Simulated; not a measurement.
## Single-point calculation, with input and output: Al$_{9}$H

- system: Al$_{9}$H (slab, 20 atoms in the cell)
- method: DFT PBE, scalar-relativistic, plane waves, PAW, no spin polarisation

The structure derives from a Materials Project entry. Figures and captions count atoms from 1; the log counts them from 0 in places.

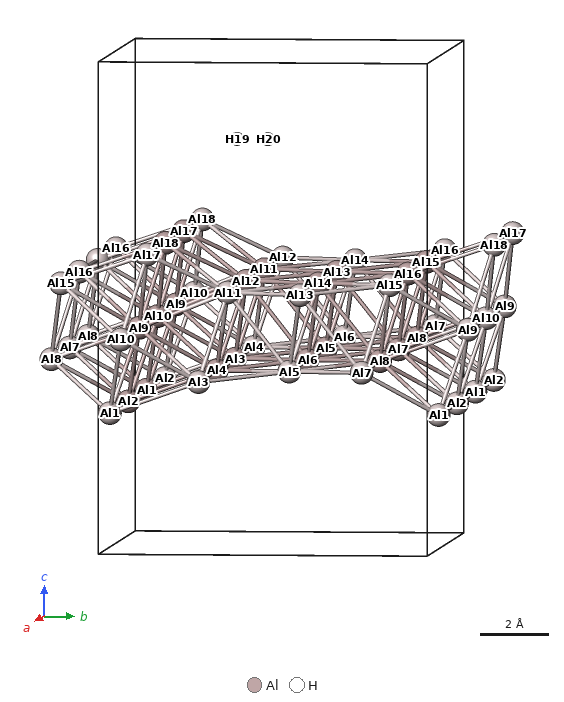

*The structure (ball-and-stick view of the cell of the calculation, with the vacuum cut short, seen slightly off an axis; neighbours outside the cell are drawn fainter; atoms are numbered from 1 in the order of the input).*

Results in brief:

| quantity | value |
| --- | --- |
| outcome | converged |
| electrons treated | 56 |
| free energy | −9700.2635 eV |
| work function, top face | 4.18 eV |
| work function, bottom face | 4.17 eV |
| Fermi energy | −1.206 eV |
| gap on the k-point mesh | none (metallic) |
| work function (upper face) | 4.18 eV |
| largest force (length of the vector) | 3.502 eV/Å |
| hardware | 1 thread of AMD EPYC (Zen 5), 32 GiB of memory available, shared host |
| wall time | 13 s |
| peak memory | 1.1 GiB |

The input:
```yaml
crystal:
  lattice:
    - [5.708644666, 0.0, 0.0]
    - [-1.4271611665, 9.7033329366, 0.0]
    - [0.0, 0.0, 22.7902708839]
  atoms:
    - { symbol: Al, position: [0.2662242802, 0.0648971207, 0.1755134908] }
    - { symbol: Al, position: [0.7662242802, 0.0648971207, 0.1755134908] }
    - { symbol: Al, position: [0.3354843969, 0.3419375876, 0.2192156219] }
    - { symbol: Al, position: [0.8354843969, 0.3419375876, 0.2192156219] }
    - { symbol: Al, position: [0.1493364202, 0.597345681, 0.2279560482] }
    - { symbol: Al, position: [0.6493364202, 0.597345681, 0.2279560482] }
    - { symbol: Al, position: [0.4631884436, 0.8527537744, 0.2366964744] }
    - { symbol: Al, position: [0.9631884436, 0.8527537744, 0.2366964744] }
    - { symbol: Al, position: [0.0319869115, 0.1277383811, 0.2808269846] }
    - { symbol: Al, position: [0.5319869115, 0.1277383811, 0.2808269846] }
    - { symbol: Al, position: [0.0997952748, 0.4042696946, 0.330108953] }
    - { symbol: Al, position: [0.5997952748, 0.4042696946, 0.330108953] }
    - { symbol: Al, position: [0.4144272444, 0.6597110304, 0.3369829646] }
    - { symbol: Al, position: [0.9144272444, 0.6597110304, 0.3369829646] }
    - { symbol: Al, position: [0.2263180843, 0.9111292163, 0.3449343063] }
    - { symbol: Al, position: [0.7263180843, 0.9111292163, 0.3449343063] }
    - { symbol: Al, position: [0.2962616061, 0.1814597108, 0.3857027821] }
    - { symbol: Al, position: [0.7962616061, 0.1814597108, 0.3857027821] }
    - { symbol: H, position: [0.6062804321, 0.3778320525, 0.5173379002] }
    - { symbol: H, position: [0.6062804321, 0.4715337061, 0.5173379002] }
basis:
  ecutwfc: 420
kpoints:
  mp_grid: { grid: [5, 3, 1] }
hamiltonian:
  xc: pbe
scf:
  occupations: { method: gaussian, width: 0.1 }
output:
  forces: true
  eigenvalues: true
efield:
  axis: 3
  dipole_correction: true
  ramp_width: 0.04
```

Launch command:
```bash
dft run input.yaml --threads 1 --pin off --max-ram 3072MiB --backend cpu --events-out ev --progress --plain --runs-dir out
```

What the program printed:
```
Engine: dft, x86_64-unknown-linux-gnu
Pseudopotentials: kind: paw
Pseudopotential: Al, paw, valence charge 3, recommended cutoff 420 eV (normal), Al.paw
Pseudopotential: H, paw, valence charge 1, recommended cutoff 420 eV (normal), H.paw
Functional definition: PBE
  parameter kappa = 0.804
  parameter beta = 0.06672455060314922
  exchange = pbe_x(kappa = kappa, mu = beta*pi^2/3)
  correlation = pbe_c(beta = beta)
Crystal: 20 atoms, lattice volume = 1262.419 Å³
Basis set: ecut = 420 eV, 24709 PW (Γ), exchange–correlation on 80×144×320 points (8 copies of the dense FFT grid, shifted against one another)
Bands: 48, of which v1, the nominal top of the filled ones, is band 28 counted from 1 (27 counted from 0)
Symmetry: 1 space group operations
Space group: P1 (ITA 1), of the structure as read, at distance tolerance 1.1e-4 Å
k-points: 8 of 15 (time reversal used)
Non-local potential: Al, projectors of the file, l = 0: 2, l = 1: 2, l = 2: 1
Non-local potential: H, projectors of the file, l = 0: 2, l = 1: 1
PAW form: soft (Blöchl's): semilocal exchange-correlation on the pseudo side does not see the compensation charge
PAW one-centre angular grid: Al, 110 points (default); XC on 64 Gauss nodes
PAW one-centre angular grid: H, 110 points (default); XC on 64 Gauss nodes
Initial density: superposition of atomic densities (neutral atoms: chi_scale 0, normalization atom), corrected by the library's trained network
Initial wavefunctions: pseudopotential atomic-orbital guess
Functional: x = pbe(κ = 0.804, μ = 0.2195149727645171), c = pbe(β = 0.06672455060314922)
SCF iter   1: F=—  HF=-9700.263100 eV  |F-HF|=—  |Δ(HF+E_count)|=         —  Δρ=1.03e-3  dr2=4.20e-2  ethr=1.77e-3  p=-0.037 e·Å  D=-5.24e-3 V/Å  ΔV_dip=0.12 eV  dr2_dipole=1.57e-3  V_vac-E_F(+/−)=4.11/3.99 eV  ⟨swp⟩=12.5  Hψ=2553  notcnv=0  defer=2
efield: sawtooth ramp at fractional position 0.8264 (placed from the atoms, in the widest stretch of the axis that holds none; the zero of the levels goes with the place), width 0.0400; the density the first Hamiltonian is built on has a dipole p = -0.037 e·Å; the dipole correction subtracts the counter field D = -5.24e-3 V/Å, which shifts the + side's vacuum level by +0.12 eV against the − side's; the planar-averaged density in the ramp window peaks in size at 2.1e-5 e/Å³
preconditioner: auto → LDOS  [metal: Δε(μ)=0.040 eV  Ē_g=6.004 eV  σ=0.100 eV  W_gap=0.22  n_scr=98 (ndim 8)  ℏωp=7.8 eV  f_vac=0.588  D(μ)=9.50/eV (n_scr^D=28)  β→1.0]
SCF iter   2: F=—  HF=-9700.263206 eV  |F-HF|=—  |Δ(HF+E_count)|=   1.06e-4  Δρ=3.52e-4  dr2=4.77e-3  ethr=7.51e-5  p=0.002 e·Å  D=2.73e-4 V/Å  ΔV_dip=-0.01 eV  dr2_dipole=5.42e-4  V_vac-E_F(+/−)=4.18/4.19 eV  ⟨swp⟩=2.1  Hψ=667  notcnv=0  defer=30
SCF iter   3: F=—  HF=-9700.263396 eV  |F-HF|=—  |Δ(HF+E_count)|=   1.90e-4  Δρ=1.36e-4  dr2=1.00e-3  ethr=8.52e-6  p=-0.007 e·Å  D=-9.87e-4 V/Å  ΔV_dip=0.02 eV  dr2_dipole=1.67e-4  V_vac-E_F(+/−)=4.18/4.15 eV  ⟨swp⟩=2.0  Hψ=507  notcnv=0  defer=30
SCF iter   4: F=—  HF=-9700.263329 eV  |F-HF|=—  |Δ(HF+E_count)|=   6.73e-5  Δρ=4.49e-5  dr2=9.51e-5  ethr=1.79e-6  p=-0.004 e·Å  D=-5.74e-4 V/Å  ΔV_dip=0.01 eV  dr2_dipole=5.45e-6  V_vac-E_F(+/−)=4.18/4.16 eV  ⟨swp⟩=2.1  Hψ=457  notcnv=0  defer=30
SCF iter   5: F=—  HF=-9700.263489 eV  |F-HF|=—  |Δ(HF+E_count)|=   1.60e-4  Δρ=1.36e-5  dr2=7.58e-6  ethr=1.70e-7  p=-0.004 e·Å  D=-5.41e-4 V/Å  ΔV_dip=0.01 eV  dr2_dipole=1.45e-6  V_vac-E_F(+/−)=4.18/4.17 eV  ⟨swp⟩=2.1  Hψ=462  notcnv=0  defer=30
SCF iter   6: F=—  HF=-9700.263490 eV  |F-HF|=—  |Δ(HF+E_count)|=   1.50e-6  Δρ=2.37e-6  dr2=3.27e-7  ethr=1.35e-8  p=-0.003 e·Å  D=-4.88e-4 V/Å  ΔV_dip=0.01 eV  dr2_dipole=4.22e-8  V_vac-E_F(+/−)=4.18/4.17 eV  ⟨swp⟩=2.0  Hψ=498  notcnv=0  defer=30
SCF iter   7: F=-9700.263491 eV  HF=-9700.263491 eV  |F-HF|=2.52e-8  |Δ(HF+E_count)|=   2.36e-7  Δρ=7.26e-7  dr2=1.15e-8  ethr=1.79e-10  p=-0.003 e·Å  D=-4.79e-4 V/Å  ΔV_dip=0.01 eV  dr2_dipole=1.02e-9  V_vac-E_F(+/−)=4.18/4.17 eV  ⟨swp⟩=25.1  Hψ=2694  notcnv=0
SCF 1 converged in 7 iterations: F = -9700.263491 eV  dr2 = 1.15e-8
  greatest PAW one-centre occupation: 0.491 electrons in one spin orbital (limit 2), on the Al atom at site 0 (counted from 0), in its partial waves of l = 0
SCF converged after 7 iterations
Free energy (F): -9700.263491 eV
Harris-Foulkes:  -9700.263491 eV  (|F-HF|=2.52e-8)
Internal energy: -9700.217259 eV  (E = F + TS)
E sigma→0 (E₀):  -9700.240375 eV
Entropy (-TS):   -0.046231 eV (-2.312 meV/atom)
Fermi energy:    -1.206390 eV
Dipole field:    D = -0.000462 V/Å  (p = -0.003226 e·Å, saw-weighted, corrected)
Work function:   Φ+ = 4.1784 eV   Φ− = 4.1679 eV
Levels:          The Fermi level and band energies are counted from a zero that moves with the ramp; work functions are not
--- Per-component energies (eV) ---
  E_band       = -292.160165
  E_kinetic    = 397.384755
  E_local      = -10154.614067  (includes V_loc(G=0)·N_el)
  E_nonlocal   = 192.689621
  E_hartree    = 4926.617050
  E_xc         = -711.352740
  E_vxc        = -514.934244  (∫ρ·V_xc dr)
  E_paw        = -8411.440676  (= ΣΔE_a)
  E_vpaw       = -65.885265  (= ΣTr[D̂ρ^β])
  E_aug_tail   = -0.002294  (compensation charges beyond the density's cutoff)
  E_efield     = 0.000001  (sawtooth field / dipole correction)
  E_vefield    = -0.033059  (∫n·V_field dr)
  E_ewald      = 4060.501091
  E_smearing   = -0.046231  (= −TS)
  E_closure    = 0.000000  (closes the sum)
  Σ components = -9700.263491   (vs F -9700.263491, Δ=0.00e0)
--- Forces (eV/Å), atoms counted from 1 ---
  atom   1  Al    -0.00706459     0.15311324     0.03329022
  atom   2  Al    -0.00721804     0.15345361     0.03346521
  atom   3  Al     0.00654622     0.03474824     0.06355034
  atom   4  Al     0.00193148     0.03488903     0.06214685
  atom   5  Al     0.00085930    -0.07287356     0.03060511
  atom   6  Al    -0.00045712    -0.07448818     0.02958877
  atom   7  Al     0.00436288    -0.09990896    -0.11963412
  atom   8  Al     0.00520726    -0.09937772    -0.11900620
  atom   9  Al     0.00125201     0.00917652    -0.00121124
  atom  10  Al     0.00090407     0.00933318    -0.00295638
  atom  11  Al     0.00158312    -0.01082144     0.00074655
  atom  12  Al     0.00031010    -0.01114055    -0.00131362
  atom  13  Al    -0.00312478    -0.01138111    -0.00211272
  atom  14  Al    -0.00354755    -0.01122351    -0.00239483
  atom  15  Al    -0.00245608     0.00036475    -0.00164679
  atom  16  Al    -0.00287641     0.00139886    -0.00181862
  atom  17  Al     0.00355991    -0.00372603     0.00277246
  atom  18  Al     0.00026514    -0.00492799     0.00297255
  atom  19  H     -0.51043131     3.46481802    -0.01459647
  atom  20  H      0.51038049    -3.46133626     0.00752078
  max |Σ_I F_I| component: 9.01e-5 eV/Å
--- Band table (eV; the first three rows and the last of 8) ---
  k-point 0: bands = ["-11.2664", "-9.7272", "-9.6280", "-8.9817", "-7.1725", "-7.1494", "-6.7659", "-6.7228", "-6.7077", "-6.0082", "-5.8279", "-5.7194", "-5.1401", "-5.0494", "-4.6325", "-4.5425", "-4.5188", "-4.3462", "-3.5379", "-3.4612", "-3.3940", "-3.1682", "-2.8627", "-2.6962", "-2.3244", "-2.2866", "-2.1450", "-1.8308", "-1.7902", "-1.4727", "-1.0973", "-0.2920", "0.0454", "0.3110", "0.4086", "0.4586", "0.6459", "0.7717", "0.8400", "0.8612", "1.2571", "1.2629", "1.3140", "1.4476", "1.7197", "2.2112", "2.2363", "2.3100"]
  k-point 1: bands = ["-11.1156", "-10.5071", "-8.9228", "-8.4919", "-7.8489", "-6.9658", "-6.8146", "-6.7360", "-6.6081", "-6.2165", "-6.1055", "-5.5763", "-5.5123", "-5.0304", "-4.5944", "-4.5049", "-4.4447", "-3.9210", "-3.8764", "-3.5727", "-3.3424", "-3.0597", "-2.7398", "-2.6292", "-2.4437", "-2.1516", "-1.5564", "-1.4497", "-1.2276", "-0.9937", "-0.9841", "-0.6086", "-0.4900", "-0.4364", "-0.2399", "0.1520", "0.3031", "0.6401", "0.6646", "1.0507", "1.1386", "1.2503", "1.5964", "1.6104", "2.0396", "2.0786", "2.2700", "2.3330"]
  k-point 2: bands = ["-11.0821", "-9.6541", "-9.3363", "-8.8002", "-8.3475", "-7.3803", "-7.1164", "-6.8540", "-6.7106", "-6.2223", "-6.0924", "-5.5535", "-5.1950", "-4.8251", "-4.7912", "-4.6353", "-4.1378", "-3.8623", "-3.4867", "-3.3975", "-2.9654", "-2.8626", "-2.8124", "-2.6824", "-2.5138", "-2.2547", "-2.0376", "-1.5856", "-1.1896", "-1.0577", "-0.6163", "-0.5172", "-0.2000", "-0.1402", "0.0691", "0.2142", "0.6024", "0.7487", "0.9432", "1.3474", "1.3829", "1.6056", "1.8114", "1.9756", "1.9992", "2.2680", "2.4583", "2.6590"]
  k-point 7: bands = ["-10.4687", "-9.5834", "-9.3998", "-9.0789", "-8.2666", "-8.1379", "-7.2933", "-6.9898", "-6.7190", "-6.4540", "-6.2074", "-6.0645", "-5.8649", "-5.6115", "-4.9289", "-4.3130", "-3.7791", "-3.4599", "-3.3765", "-3.1708", "-2.8174", "-2.6915", "-2.4831", "-2.2096", "-1.7727", "-1.4056", "-1.1602", "-1.0570", "-0.8103", "-0.6800", "-0.2535", "-0.0707", "0.0190", "0.0849", "0.0870", "0.2461", "0.6059", "0.8424", "1.1579", "1.2180", "1.2827", "1.3823", "1.5020", "1.9758", "2.0166", "2.1481", "2.1732", "2.3965"]
```

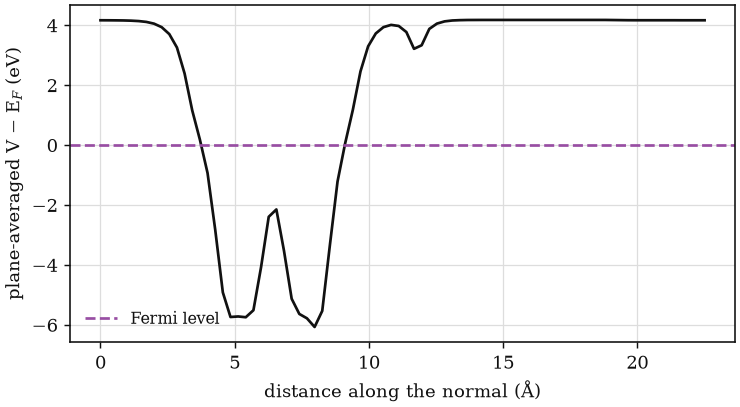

*Plane average of the electrostatic potential energy of an electron across the cell, from the Fermi level.*

The vacuum level lies 4.18 eV above the Fermi level.

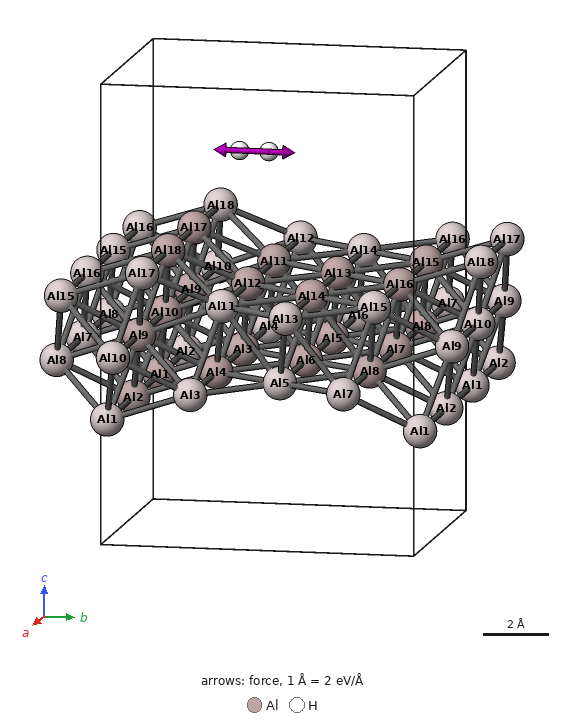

*Forces on the atoms as pink arrows (ball-and-stick view of the cell of the calculation, with the vacuum cut short, seen slightly off an axis; neighbours outside the cell are drawn fainter; atoms are numbered from 1 in the order of the input); the smallest are left out.*

The largest act on H19, H20 (3.50 eV/Å). The geometry is not a stationary point of this energy.
